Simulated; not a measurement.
# How fast a defect catches an electron: V_S(1) in SrAl₂S₄

An S vacancy (V_S(1)) in SrAl₂S₄ (Cccm), in a supercell of 56 atoms. It takes up an electron and goes from charge +2 to +1, without light: the energy goes into the lattice (PBEsol curves).

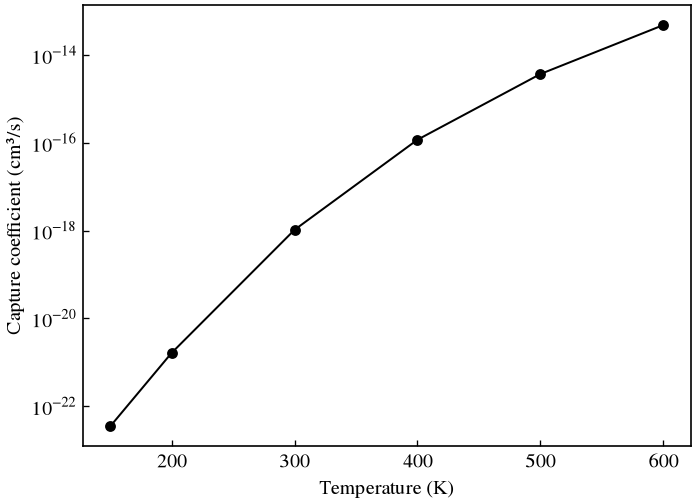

At 300 K the coefficient is 1.0 × 10⁻¹⁸ cm³/s. With 1 × 10¹⁵ such defects per cm³ a free electron would last about 960 s if nothing else caught it; capture with light isn't counted. From 150 to 600 K it changes by a factor of 1.4 × 10⁹, upwards, as is usual for capture by vibrations. The rate allows for one effective coordinate of the defect and for a long-range polar vibration of the host, which can carry much of it. In PBEsol each capture sets 2.64 eV free, which goes into vibrations; as the gap is too small there, the true figure may well be larger. Such rates depend exponentially on the curves, so errors of a power of ten or more are common, and a semilocal functional misplaces the level. Whether SrAl₂S₄ takes this structure at room conditions isn't tested here.

Unless a measurement is named, the values are calculated.

Wall times in the study that this comes from, which may hold more runs than are used here, all on 4 threads of Arm Neoverse V2, shared host:

| run | level | formula | atoms | charge | k-mesh | cutoff | runs | wall time |
| --- | --- | --- | --- | --- | --- | --- | --- | --- |
| relaxation of atoms | PBEsol | Sr8Al16S31 | 55 | 0 to +2 | 1×1×1 | 420 eV | 2 | 38 to 56 s each |
| relaxation of atoms | PBEsol, spin-polarised | Sr8Al16S31 | 55 | +1 | 1×1×1 | 420 eV | 1 | 2.2 min |
| relaxation of atoms | PBEsol | SrAl2S4 | 28 | 0 | 1×1×2 | 420 eV | 1 | 5.8 s |
| SCF, from a saved state | PBEsol | Sr8Al16S31 | 55 | 0 to +2 | 1×1×1 | 420 eV to 820 eV | 25 | 3.9 to 32 s each |
| SCF and fields at the nuclei, from a saved state | PBEsol, spin-polarised | Sr8Al16S31 | 55 | +1 | 1×1×1 | 420 eV | 1 | 14 s |
| SCF | PBEsol | SrAl2S4 | 28 | 0 | 1×1×2 | 420 eV | 1 | 4 s |
| SCF and bands | PBEsol | SrAl2S4 | 14 | 0 | 6×6×3 | 420 eV | 2 | 32 to 44 s each |
| SCF, from a saved state | PBEsol, spin-polarised | Sr8Al16S31 | 55 | +1 | 1×1×1 | 420 eV to 820 eV | 21 | 7.6 to 60 s each |
| SCF | PBEsol | Sr8Al16S31 | 55 | 0 | 1×1×1 | 820 eV | 1 | 32 s |
| SCF and states at listed k-points, from a saved state | PBEsol | SrAl2S4 | 14 | 0 | 6×6×3 | 420 eV | 1 | 5.4 s |
| SCF | PBEsol, spin-polarised | Sr8Al16S31 | 55 | +1 | 1×1×1 | 820 eV | 1 | 70 s |
| capture-carriers (post-processing) | PBEsol | Sr8Al16S31 | 55 | +1 | – | – | 1 | 1.2 s |

Each time is that of one step. Some steps read the files of earlier runs, which need not all be listed here.
